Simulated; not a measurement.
Single-point calculation, with input and output: CH3ClMg

System: CH3ClMg.
Method: RKS PBE-D4/def2-TZVPP.

The geometry comes from this level: PBE0-D4/def2-TZVP.

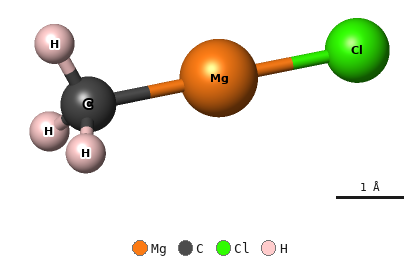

The structure (ball-and-stick view, seen at a tilt). Sticks mark near contacts. Bond lengths as drawn: Cl–Mg 2.19 Å, C–H 1.09 Å and C–Mg 2.07 Å.

**Input file**
```yaml
crystal:
  periodic: [false, false, false]
  atoms:
    - {symbol: Mg, position_ang: [-0.074605, -1.454600, 0.279194]}
    - {symbol: C, position_ang: [-0.128553, -0.993063, 2.293249]}
    - {symbol: Cl, position_ang: [-0.017542, -1.950379, -1.856372]}
    - {symbol: H, position_ang: [-0.003971, -1.887901, 2.909774]}
    - {symbol: H, position_ang: [0.667397, -0.293730, 2.564678]}
    - {symbol: H, position_ang: [-1.080340, -0.531947, 2.572112]}
basis:
  gaussian: {orbitals: def2-TZVPP}
hamiltonian: {xc: pbe, dispersion: d4}
```

Hardware: 4 threads of Intel Xeon @ 2.50GHz, 180 GiB of memory available, shared host.

Launched with:
```bash
dft run in.yaml --threads 4 --pin off --events-out ev --progress --plain --max-ram 9574MiB
```

**Output**
```
Functional definition: PBE
  name "PBE"
  cite "Perdew, Burke & Ernzerhof, Phys. Rev. Lett. 77, 3865 (1996) doi:10.1103/PhysRevLett.77.3865"
  parent pbe
  parameter kappa = 0.804
  parameter beta = 0.06672455060314922
  exchange = pbe_x(kappa = kappa, mu = beta*pi^2/3)
  correlation = pbe_c(beta = beta)
939 factors; their error is unknown
mean field evaluation 1: about -19033.6672 eV, gradient 7.0e1 eV
mean field evaluation 2: about -19003.5467 eV, gradient 1.0e2 eV
mean field evaluation 4: about -19045.3939 eV, gradient 1.2e1 eV
mean field evaluation 8: about -19045.6971 eV, gradient 1.9e-1 eV
mean field evaluation 16: about -19045.6772 eV, gradient 9.9e-5 eV
mean field -19045.67722836 eV, -699.9157285187 hartree, gradient 1.2e-5 eV, S^2 0.000000; 0 other end points of the search recorded, 0 dependent functions left out
reference -19045.67727160 eV, -699.9157301074 hartree; 19, 19 occupied and 128, 128 virtual orbitals, 939 factors
Total energy: -19045.75045862 eV, -699.9184196809 hartree
```

**Results in brief**

| quantity | value |
| --- | --- |
| outcome | converged |
| total energy | −19045.7505 eV |
| mean-field energy | −19045.6773 eV |
| dispersion energy | −0.0732 eV |
| SCF solution under orbital rotations | stable |
| wall time | 1.6 s (CPU time 4.7 s) |
| peak memory | 0.56 GiB |
